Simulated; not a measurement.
**V_Si-N_C in SiC (F-43m), charge −3**

How does the lattice of SiC (F-43m) respond to V_Si-N_C at charge −3, and which states lie at the filling edge? The model is a cell of 54 host atoms with 1 site emptied and N put on another atom's site.

Program: an electronic-structure code. Level of theory: plane-wave PAW DFT, r2SCAN; relaxation and single points of a defect supercell at fixed charge in a uniform background. Results are calculated unless marked as measured.

## 1. Starting point

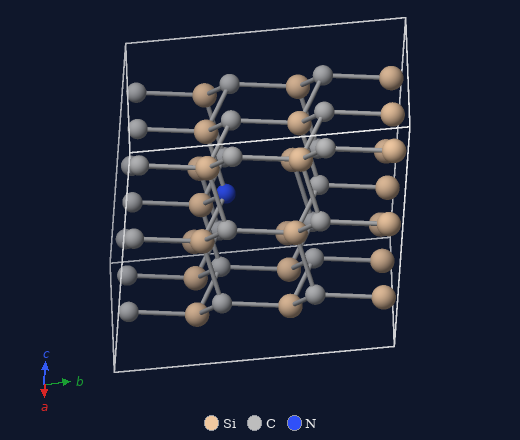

The cell as given, slightly off an axis (silicon light orange, carbon light grey, nitrogen blue).

The cell holds 53 atoms: 26 Si, 26 C and 1 N. Cell: a = 9.242 Å, b = 9.242 Å, c = 9.242 Å, α = 60.0°, β = 60.0°, γ = 60.0°. It derives from SiC (space group F-43m). Nearest the centre at fractional (0.375, 0.542, 0.708): N30 at 0.94 Å, Si29 at 2.37 Å, Si25 at 2.37 Å, Si46 at 2.37 Å, C34 at 2.37 Å, C18 at 2.37 Å, C35 at 2.37 Å, C28 at 3.22 Å. The cell carries charge −3.

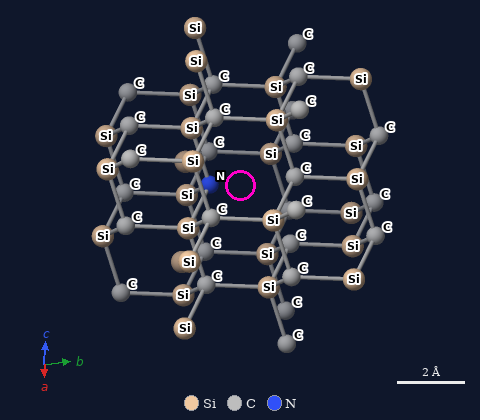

The atoms within 5 Å of the centre. A ring marks the centre wherever it is empty.

Coordinates:

```xyz
53
Lattice="0.0000 6.5349 6.5349 6.5349 0.0000 6.5349 6.5349 6.5349 0.0000" Properties=species:S:1:pos:R:3 pbc="T T T"
Si    0.0000    0.0000    0.0000
C     1.0891    1.0891    1.0891
Si    2.1783    2.1783    0.0000
C     3.2674    3.2674    1.0891
Si    4.3566    4.3566    0.0000
C     5.4457    5.4457    1.0891
Si    2.1783    0.0000    2.1783
C     3.2674    1.0891    3.2674
Si    4.3566    2.1783    2.1783
C     5.4457    3.2674    3.2674
Si    6.5349    4.3566    2.1783
C     7.6240    5.4457    3.2674
Si    4.3566    0.0000    4.3566
C     5.4457    1.0891    5.4457
Si    6.5349    2.1783    4.3566
C     7.6240    3.2674    5.4457
Si    8.7132    4.3566    4.3566
C     9.8023    5.4457    5.4457
Si    0.0000    2.1783    2.1783
C     1.0891    3.2674    3.2674
Si    2.1783    4.3566    2.1783
C     3.2674    5.4457    3.2674
Si    4.3566    6.5349    2.1783
C     5.4457    7.6240    3.2674
Si    2.1783    2.1783    4.3566
C     3.2674    3.2674    5.4457
Si    4.3566    4.3566    4.3566
C     5.4457    5.4457    5.4457
Si    6.5349    6.5349    4.3566
N     7.6240    7.6240    5.4457
Si    4.3566    2.1783    6.5349
C     5.4457    3.2674    7.6240
Si    6.5349    4.3566    6.5349
C     7.6240    5.4457    7.6240
C     9.8023    7.6240    7.6240
Si    0.0000    4.3566    4.3566
C     1.0891    5.4457    5.4457
Si    2.1783    6.5349    4.3566
C     3.2674    7.6240    5.4457
Si    4.3566    8.7132    4.3566
C     5.4457    9.8023    5.4457
Si    2.1783    4.3566    6.5349
C     3.2674    5.4457    7.6240
Si    4.3566    6.5349    6.5349
C     5.4457    7.6240    7.6240
Si    6.5349    8.7132    6.5349
C     7.6240    9.8023    7.6240
Si    4.3566    4.3566    8.7132
C     5.4457    5.4457    9.8023
Si    6.5349    6.5349    8.7132
C     7.6240    7.6240    9.8023
Si    8.7132    8.7132    8.7132
C     9.8023    9.8023    9.8023
```

Known beforehand: the electronic dielectric constant, 7.06, and the static one, 10.43, computed on the host (DFPT, PBEsol, on the r2SCAN cell), and a cell off the functional's own equilibrium shifts the ionic part.

The cell's shortest repeat is 9.2 Å.

## 2. Geometry, r2SCAN

Each atom starts 0.05 Å or so off its site in a random direction: a symmetric start keeps its symmetry, and would miss off-centre moves and Jahn–Teller distortions. Forces are taken on a 2×2×2 shifted mesh. The cell holds 3 electrons more than the neutral one, with a uniform background that keeps it neutral on the whole.

Input file qm3.relax/input.yaml:

```yaml
crystal:
  lattice:
    - [0.0, 2.17829624, 2.17829624]
    - [2.17829624, 0.0, 2.17829624]
    - [2.17829624, 2.17829624, 0.0]
  atoms:
    - { symbol: Si, position: [0.0, 0.0, 0.0] }
    - { symbol: C, position: [0.25, 0.25, 0.25] }
  supercell: [3, 3, 3]
  defects: [{ vacancy: 34 }, { substitution: { at: 29, symbol: "N" } }]
total_charge: -3
basis:
  ecutwfc: 500
  xc_grid: 2
hamiltonian:
  xc: r2scan
  pseudopotentials: { kind: paw, paw: { folder: soft_1 } }
kpoints:
  mp_grid: { grid: [2, 2, 2], shift: [0.5, 0.5, 0.5] }
scf:
  occupations: { method: fixed }
  max_iter: 60
output:
  forces: true
  charged_corrections:
    epsilon: 7.06
    static_epsilon: 10.43
    defect_position: [0.375, 0.541667, 0.708333]
relax:
  f_tol: 0.02
  max_steps: 80
  random_displacement: { amplitude: 0.05, seed: 2013 }
checkpoint:
  write: "../qm3.relax.run"
  compress: false
  write_wavefunctions: true
  write_every: 100000
```

Command:

```
> dft run input.yaml --threads 4 --pin off --max-ram 7536MiB --backend cpu --events-out ev --progress --plain --runs-dir out
```

Numbers of over 12 decimals in the logs are rounded to 6 here.

Log:

```text
[... repeated set-up lines and file paths are left out, and long positions are rounded to six places ...]
Engine: dft, aarch64-unknown-linux-gnu
Pseudopotentials: kind: paw
Pseudopotential: Si, paw, valence charge 4, recommended cutoff 500 eV (meta_gga), soft_1/Si.paw
Pseudopotential: C, paw, valence charge 4, recommended cutoff 500 eV (meta_gga), soft_1/C.paw
Pseudopotential: N, paw, valence charge 5, recommended cutoff 500 eV (meta_gga), soft_1/N.paw
Functional definition: r2SCAN
  parameter k0 = 0.174
  parameter k1 = 0.065
  parameter a1 = 4.9479
  exchange = r2scan_x(k0 = k0, k1 = k1, a1 = a1)
  correlation = r2scan_c
Crystal: 53 atoms, lattice volume = 558.142 Å³
Basis set: ecut = 500 eV, 14163 PW (Γ), exchange–correlation on 144×144×144 points (8 copies of the dense FFT grid, shifted against one another)
Bands: 161, of which v1, the nominal top of the filled ones, is band 108 counted from 1 (107 counted from 0)
Symmetry: 1 space group operations
k-points: 4 of 8 (time reversal used)
Non-local potential: Si, projectors of the file, l = 0: 2, l = 1: 2, l = 2: 1
Non-local potential: C, projectors of the file, l = 0: 2, l = 1: 2, l = 2: 1
Non-local potential: N, projectors of the file, l = 0: 2, l = 1: 2, l = 2: 1
PAW form: soft (Blöchl's): semilocal exchange-correlation on the pseudo side does not see the compensation charge
PAW frozen core: Si, regenerated for the run's functional (the file was generated under x = pbe(κ = 0.804, μ = 0.219515), c = pbe(β = 0.066725))
PAW frozen core: C, regenerated for the run's functional (the file was generated under x = pbe(κ = 0.804, μ = 0.219515), c = pbe(β = 0.066725))
PAW frozen core: N, regenerated for the run's functional (the file was generated under x = pbe(κ = 0.804, μ = 0.219515), c = pbe(β = 0.066725))
PAW one-centre angular grid: Si, 302 points (default); XC on 160 Gauss nodes
PAW one-centre angular grid: C, 302 points (default); XC on 219 of its mesh's 2255 points in the sphere
PAW one-centre angular grid: N, 302 points (default); XC on 160 Gauss nodes
Initial density: superposition of atomic densities (chi_scale 0.1, normalization cell, long waves kept (reshape's long-wave potential 0.23 eV rms))
Initial wavefunctions: pseudopotential atomic-orbital guess
Functional: x = r2scan, c = r2scan; τ floored in thin density (d = 2e-4 eV/Å³)
SCF iter   1: F=—  HF=-23547.282471 eV  |F-HF|=—  |Δ(HF+E_count)|=         —  Δρ=1.27e-1  dr2=1.15e2  dr2_τ=1.34e1  ethr=3.10e-3  ⟨swp⟩=5.0  Hψ=2260  notcnv=0  defer=200
preconditioner: auto → Resta (q_TF=auto, 2.329 Å⁻¹)  ε∞=4.0  [insulator: Δε(μ)=1.401 eV  Ē_g=13.433 eV  n_scr=112 (ndim 8)  ℏωp=23.1 eV  f_vac=0.000  ε∞_Penn≈4.0]
SCF iter   2: F=—  HF=-23519.996668 eV  |F-HF|=—  |Δ(HF+E_count)|=    2.73e1  Δρ=4.78e-2  dr2=1.17e1  dr2_τ=1.43e0  ethr=3.10e-3  ⟨swp⟩=4.2  Hψ=1489  notcnv=0  defer=196
SCF iter   3: F=—  HF=-23520.818494 eV  |F-HF|=—  |Δ(HF+E_count)|=   8.22e-1  Δρ=2.12e-2  dr2=2.67e0  dr2_τ=1.53e-1  ethr=3.10e-3  ⟨swp⟩=2.5  Hψ=1044  notcnv=0  defer=201
SCF iter   4: F=—  HF=-23521.121121 eV  |F-HF|=—  |Δ(HF+E_count)|=   3.03e-1  Δρ=1.56e-2  dr2=3.41e0  dr2_τ=1.25e-1  ethr=1.24e-3  ⟨swp⟩=3.0  Hψ=810  notcnv=0  defer=202
SCF iter   5: F=—  HF=-23520.924468 eV  |F-HF|=—  |Δ(HF+E_count)|=   1.97e-1  Δρ=3.99e-3  dr2=2.14e-1  dr2_τ=7.89e-3  ethr=1.24e-3  ⟨swp⟩=2.0  Hψ=702  notcnv=0  defer=202
SCF iter   6: F=—  HF=-23520.913498 eV  |F-HF|=—  |Δ(HF+E_count)|=   1.10e-2  Δρ=2.59e-3  dr2=1.12e-1  dr2_τ=9.74e-4  ethr=9.92e-5  ⟨swp⟩=2.0  Hψ=513  notcnv=0  defer=204
SCF iter   7: F=—  HF=-23520.909505 eV  |F-HF|=—  |Δ(HF+E_count)|=   3.99e-3  Δρ=1.20e-3  dr2=1.50e-2  dr2_τ=4.89e-4  ethr=5.18e-5  ⟨swp⟩=2.0  Hψ=470  notcnv=0  defer=204
SCF iter   8: F=—  HF=-23520.908348 eV  |F-HF|=—  |Δ(HF+E_count)|=   1.16e-3  Δρ=3.49e-4  dr2=1.06e-3  dr2_τ=7.40e-5  ethr=6.97e-6  ⟨swp⟩=2.2  Hψ=801  notcnv=0  defer=204
SCF iter   9: F=—  HF=-23520.908070 eV  |F-HF|=—  |Δ(HF+E_count)|=   2.78e-4  Δρ=1.70e-4  dr2=2.81e-4  dr2_τ=2.04e-5  ethr=4.92e-7  ⟨swp⟩=2.0  Hψ=976  notcnv=0  defer=204
SCF iter  10: F=—  HF=-23520.908055 eV  |F-HF|=—  |Δ(HF+E_count)|=   1.45e-5  Δρ=6.09e-5  dr2=2.16e-5  dr2_τ=2.29e-6  ethr=1.30e-7  ⟨swp⟩=2.0  Hψ=785  notcnv=0  defer=204
SCF iter  11: F=-23520.908054 eV  HF=-23520.908056 eV  |F-HF|=2.41e-6  |Δ(HF+E_count)|=   1.10e-6  Δρ=2.42e-5  dr2=4.98e-6  dr2_τ=3.57e-7  ethr=4.63e-9  ⟨swp⟩=5.0  Hψ=1963  notcnv=0
SCF 1 converged in 11 iterations: F = -23520.908054 eV  dr2 = 4.98e-6
  greatest PAW one-centre occupation: 0.803 electrons in one spin orbital (limit 2), on the N atom at site 29 (counted from 0), in its partial waves of l = 0
relax step   1: F+E_penalty+E_count = -23520.90805372 eV  Δ(F+E_penalty+E_count) = +0.000e0 eV  max|allowed force component| = 3.001e0 eV/Å  Δτ_max = 0.0000 Å  (11 SCF iters, dr2 threshold 1.00e-5 eV, accepted)
[... the SCF cycles and remarks between the steps are left out from here to the last step ...]
relax step   2: F+E_penalty+E_count = -23523.48641742 eV  Δ(F+E_penalty+E_count) = -2.578e0 eV  max|allowed force component| = 1.793e0 eV/Å  Δτ_max = 0.1671 Å  (6 SCF iters, dr2 threshold 1.00e-4 eV, accepted)
relax step   3: F+E_penalty+E_count = -23524.25622239 eV  Δ(F+E_penalty+E_count) = -7.698e-1 eV  max|allowed force component| = 7.383e-1 eV/Å  Δτ_max = 0.1059 Å  (6 SCF iters, dr2 threshold 1.00e-4 eV, accepted)
relax step   4: F+E_penalty+E_count = -23524.37010070 eV  Δ(F+E_penalty+E_count) = -1.139e-1 eV  max|allowed force component| = 8.712e-2 eV/Å  Δτ_max = 0.0305 Å  (4 SCF iters, dr2 threshold 9.24e-5 eV, accepted)
relax step   5: F+E_penalty+E_count = -23524.37183629 eV  Δ(F+E_penalty+E_count) = -1.736e-3 eV  max|allowed force component| = 1.488e-2 eV/Å  Δτ_max = 0.0035 Å  (5 SCF iters, dr2 threshold 4.74e-7 eV, accepted)
iter 1 solved again at ethr=7.64e-11 eV; its pass at ethr=3.10e-3 eV (dr2=1.65e-7 eV) is discarded
SCF iter   1: F=—  HF=-23524.371836 eV  |F-HF|=—  |Δ(HF+E_count)|=         —  Δρ=5.28e-6  dr2=1.65e-7  dr2_τ=2.46e-8  ethr=7.64e-11  ⟨swp⟩=1.0  Hψ=1520  notcnv=0  defer=195
SCF iter   2: F=-23524.371836 eV  HF=-23524.371836 eV  |F-HF|=8.05e-9  |Δ(HF+E_count)|=   1.27e-8  Δρ=2.00e-6  dr2=2.78e-8  dr2_τ=2.94e-9  ethr=4.63e-11  ⟨swp⟩=3.0  Hψ=2237  notcnv=0
SCF 6 converged in 2 iterations: F = -23524.371836 eV  dr2 = 2.78e-8
relax step   6: F+E_penalty+E_count = -23524.37183635 eV  Δ(F+E_penalty+E_count) = -6.262e-8 eV  max|allowed force component| = 1.480e-2 eV/Å  Δτ_max = 0.0000 Å  (2 SCF iters, accepted)
NSCF: frozen V_eff on 4 k-points
the band table was solved once a step of the walk had ended and its energy, with any forces and stress, was formed, with the checks that follow a solve (3832 applications of the Hamiltonian). They found nothing against the state; [...]
iter 1 solved again at ethr=1.28e-11 eV; its pass at ethr=3.10e-3 eV (dr2=2.77e-8 eV) is discarded
SCF iter   1: F=—  HF=-23524.371836 eV  |F-HF|=—  |Δ(HF+E_count)|=         —  Δρ=2.00e-6  dr2=2.78e-8  dr2_τ=2.95e-9  ethr=1.28e-11  ⟨swp⟩=1.0  Hψ=1800  notcnv=0
SCF iter   2: F=-23524.371836 eV  HF=-23524.371836 eV  |F-HF|=3.63e-9  |Δ(HF+E_count)|=   6.73e-9  Δρ=1.30e-6  dr2=1.26e-8  dr2_τ=1.75e-10  ethr=1.28e-11  ⟨swp⟩=3.0  Hψ=1409  notcnv=0
SCF 7 converged in 2 iterations: F = -23524.371836 eV  dr2 = 1.26e-8
NSCF: frozen V_eff on 4 k-points
the band table was solved once a step of the walk had ended and its energy, with any forces and stress, was formed, with the checks that follow a solve (2423 applications of the Hamiltonian). They found nothing against the state; [...]
SCF converged after 2 iterations
Free energy (F): -23524.371836 eV
Harris-Foulkes:  -23524.371836 eV  (|F-HF|=3.63e-9)
Internal energy: -23524.371836 eV  (E = F + TS)
E sigma→0 (E₀):  -23524.371836 eV
Fermi energy:    10.715083 eV
--- Per-component energies (eV) ---
  E_band       = 613.252510
  E_kinetic    = 3654.709319
  E_local      = -2857.563047  (includes V_loc(G=0)·N_el)
  E_nonlocal   = 1187.371963
  E_hartree    = 967.103634
  E_xc         = -2725.506648
  E_vxc        = -3188.164067  (∫ρ·V_xc dr)
  E_paw        = -16250.178784  (= ΣΔE_a)
  E_vpaw       = -267.344261  (= ΣTr[D̂ρ^β])
  E_aug_tail   = 0.000366  (compensation charges beyond the density's cutoff)
  E_vtau       = 150.033925  (kinetic-family band-sum trace: ∫τ·v_τ [+ j·A + Jᵃ·Aᵃ] dr)
  E_ewald      = -7497.647694
  E_core_change = -2.660946  (= ΣΔE_core)
  E_smearing   = -0.000000  (= −TS)
  E_closure    = -0.000000  (closes the sum)
  E_deformation_potential = -52.815173  (in the stress; not in F)
  Σ components = -23524.371836   (vs F -23524.371836, Δ=0.00e0)
--- Forces (eV/Å), atoms counted from 1 ---
  atom   1  Si     0.00527945    -0.00130349     0.00219886
  atom   2  C     -0.00112885     0.00285879     0.00155232
  [... 10 atoms left out ...]
  atom  13  Si     0.00375179    -0.00269967    -0.00315495
  [... 4 atoms left out ...]
  atom  18  C     -0.00328632     0.00264390    -0.00462370
  [... 6 atoms left out ...]
  atom  25  Si    -0.00328881    -0.00132998    -0.00010330
  [... 3 atoms left out ...]
  atom  29  Si    -0.00080847     0.00467422    -0.00288365
  atom  30  N     -0.01254469     0.01475558    -0.00921012
  atom  31  Si     0.00184817     0.00215836     0.00183666
  [... 2 atoms left out ...]
  atom  34  C     -0.00813179     0.00269947     0.00016672
  atom  35  C     -0.00578679     0.00922369    -0.00418090
  [... 10 atoms left out ...]
  atom  46  Si     0.00039338    -0.00121585    -0.00490241
  [... 5 atoms left out ...]
  atom  52  Si     0.00487273     0.00284066     0.00263401
  [... 1 atom left out ...]
  max |Σ_I F_I| component: 4.04e-3 eV/Å
--- Charged-cell corrections in eV (Makov–Payne, q = -3.000 e, ε = 10.430) ---
  F (periodic)     = -23524.371836  (uncorrected; the corrections below are reported, never added to it)
  E_corr1          = +2.179406  (monopole, q²α_M/2εL)
  F Makov-Payne    = -23522.192431  (F + E_corr1; no measured alignment; for a localised charge, not one spread in a band: unchecked)
  no potential alignment in this run, which stands beside a crystal: run the host's input off dft write-host-input, and read the two finished runs by dft place-levels (neither reads a slab, a wire or a sheet, whose cell leaves a vacuum)
--- Band table (eV) ---
  k-point 0: bands = ["-7.9302", "-6.8741", "-5.9180", "-5.3855", [... 153 left out ...] "17.8345", "17.8879", "17.9353", "18.0304"]
  k-point 1: bands = ["-7.8909", "-6.6804", "-6.2692", "-5.9161", [... 153 left out ...] "17.5534", "17.6184", "17.7880", "17.8064"]
  [... further k-points left out ...]
--- Relaxed structure (6 steps of the walk, 6 accepted, 0 SCFs on fresh bases) ---
  F+E_penalty+E_count = -23524.37183635 eV   max|allowed force component| = 1.480e-2 eV/Å
  atoms:
    - { symbol: Si, position: [0.000608, -0.000650, -0.000565] }
    - { symbol: C, position: [0.082749, 0.083941, 0.083906] }
    [... 10 atoms left out ...]
    - { symbol: Si, position: [0.002399, 0.671757, -0.009347] }
    [... 4 atoms left out ...]
    - { symbol: C, position: [0.068150, 0.755782, 0.755374] }
    [... 6 atoms left out ...]
    - { symbol: Si, position: [0.335950, 0.334404, -0.006279] }
    [... 3 atoms left out ...]
    - { symbol: Si, position: [0.335939, 0.334382, 0.670319] }
    - { symbol: N, position: [0.426130, 0.387179, 0.760549] }
    - { symbol: Si, position: [0.335177, 0.671767, -0.009419] }
    [... 2 atoms left out ...]
    - { symbol: C, position: [0.420904, 0.755786, 0.402621] }
    - { symbol: C, position: [0.420724, 0.755808, 0.755131] }
    [... 10 atoms left out ...]
    - { symbol: Si, position: [0.659318, 0.334409, 0.670348] }
    [... 5 atoms left out ...]
    - { symbol: Si, position: [0.656180, 0.671760, 0.669574] }
    [... 1 atom left out ...]
```

Wall time 1.9 min (4 threads of Arm Neoverse V2, shared host); peak memory 2.7 GiB; 7.4 min of CPU time.

The steps of the relaxation:

| step | energy less that of the first step (eV) | largest force component (eV/Å) |
| --- | --- | --- |
| 1 | 0.0000 | 3.0010 |
| 2 | -2.5784 | 1.7930 |
| 3 | -3.3482 | 0.7383 |
| 4 | -3.4620 | 0.0871 |
| 5 | -3.4638 | 0.0149 |
| 6 | -3.4638 | 0.0148 |

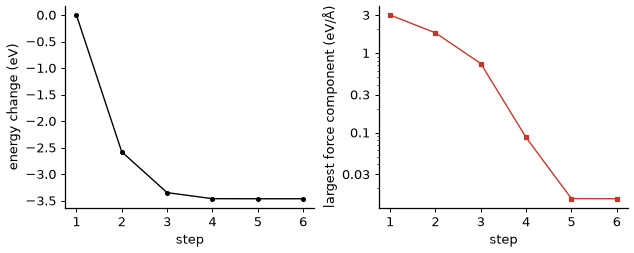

Energy and largest force along the relaxation.

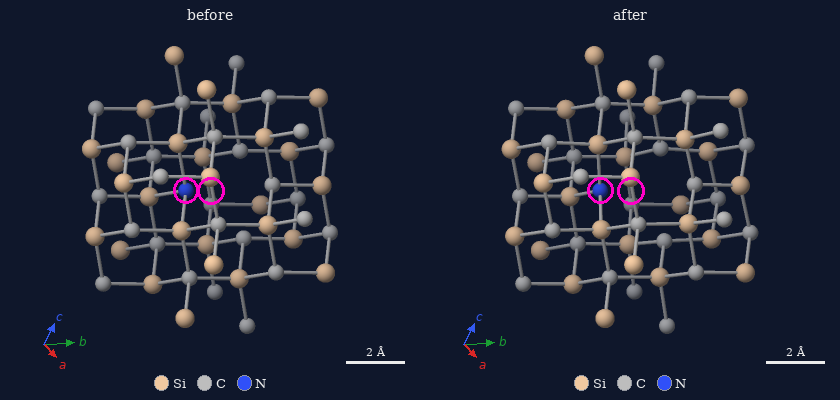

Before and after: the atoms that start within 5 Å of the centre. N30, which moves most, is ringed if it is among them. A ring with no atom in it marks the empty centre.

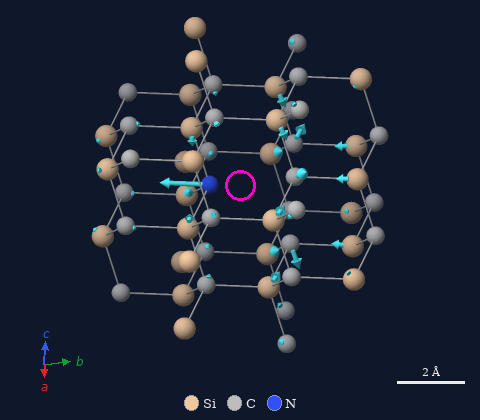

Displacements in the relaxation from the typed sites near the centre, exaggerated, the mean shift taken out; the longest in the cell stands for 0.23 Å. A ring marks the centre wherever it is empty.

The atoms that moved most (Å, from the sites as typed, ahead of the random displacement, the mean shift of all atoms taken out):

| atom | dx | dy | dz | length |
| --- | --- | --- | --- | --- |
| N30 | -0.130 | 0.130 | -0.130 | 0.225 |
| C18 | 0.066 | -0.065 | -0.061 | 0.111 |
| C34 | -0.060 | -0.065 | 0.066 | 0.111 |
| C35 | 0.065 | 0.059 | 0.065 | 0.109 |
| Si17 | 0.047 | 0.035 | 0.050 | 0.077 |
| Si33 | 0.050 | 0.035 | 0.047 | 0.077 |
| Si52 | 0.046 | -0.050 | -0.035 | 0.076 |
| Si31 | -0.035 | -0.050 | 0.046 | 0.076 |

The largest force component ends at 0.0148 eV/Å, within the tolerance of 0.02 eV/Å. The energy fell by 3.46 eV, counted from the randomly displaced start.

The atoms nearest to the centre after the run:

| atom | distance (Å) |
| --- | --- |
| N30 | 1.166 |
| Si46 | 2.327 |
| Si29 | 2.327 |
| Si25 | 2.333 |
| C34 | 2.476 |
| C35 | 2.481 |
| C18 | 2.482 |
| Si33 | 3.172 |
| Si50 | 3.172 |
| Si17 | 3.176 |
| Si52 | 3.176 |
| Si31 | 3.181 |
| Si13 | 3.182 |
| C28 | 3.193 |
| C45 | 3.194 |
| C12 | 3.198 |

[end of part 1 of 2]

[Logs are printed without paths, hosts, clocks, repeated set-up lines and the standing remarks that a program may print on its own settings, such as how far it seeks lower states.]

[Hosts, paths, dates, database ids (printed as entryN), source tags and the programs' standing remarks are cut or masked in the printed files.]

[A defect's name tells the site on which it was built; relaxed atoms can leave that site.]

[For some hosts the program warned that the k-mesh of the response run may be too coarse for force constants and the static dielectric constant; such warnings are not shown here.]
